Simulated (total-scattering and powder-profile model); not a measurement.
# KZnPO₄: how vibrations blur the distances

KZnPO₄, orthorhombic, space group Pna2₁ (No. 33), a = 8.730 Å, b = 9.165 Å and c = 5.354 Å. G(r) was computed for X-rays from the same positions with three strengths of thermal motion, and cut at Q = 18 Å⁻¹.

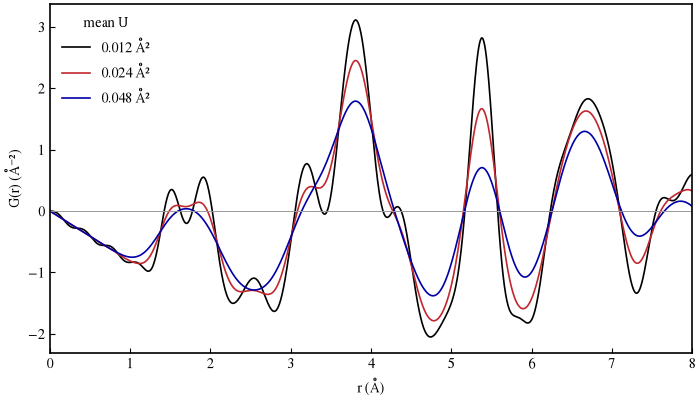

The highest peak shown, at 3.81 Å, sinks from 3.1 to 1.8 Å⁻² as the mean square displacement of the atoms (along one direction) goes from 0.012 to 0.048 Å². A pair's distance spreads by the displacements of both atoms, so its peak has the variance Uᵢ + Uⱼ; the number of pairs, and with it the area, stays. The model lets near neighbours move partly together, which keeps the first peaks sharper than the far ones.
